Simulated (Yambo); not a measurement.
# Excitons in the absorption of MoTe₂

MoTe₂, hexagonal, space group P6₃/mmc (No. 194); a = 3.518 Å and c = 13.974 Å. Yambo solved the Bethe–Salpeter equation on PBE bands, whose empty ones were raised by 0.43 eV, with 6 filled and 6 empty bands. The dashed curve leaves the interaction of electron and hole out. All lines were widened by a Gaussian of 0.43 eV.

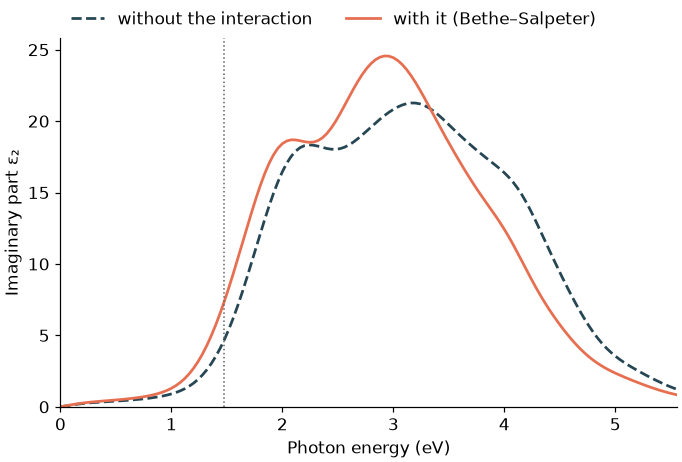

The dotted line marks the smallest vertical gap on the mesh, 1.47 eV. The tallest peak lies at 2.9 eV with the interaction and at 3.2 eV without.

On a mesh of 12 × 12 × 4 k-points a binding energy isn't settled, but the trend is clear. All energies rest on the gap that was put in, which can be off by over 1 eV. Only the bands nearest the gap take part, so both curves lack strength, most of all at high energy. Spin–orbit coupling, sizeable for Te, isn't included.

Unless a measurement is named, the values are calculated.

Measured cost: 16 min on 4 MPI ranks × 2 threads of Arm Neoverse V2, shared host (Yambo, BSE, from stored screening, PBE, Te2Mo, 6 atoms, k-mesh 12×12×4, cutoff 88 Ry, 6 empty bands). The earlier runs whose files it reads are not counted.
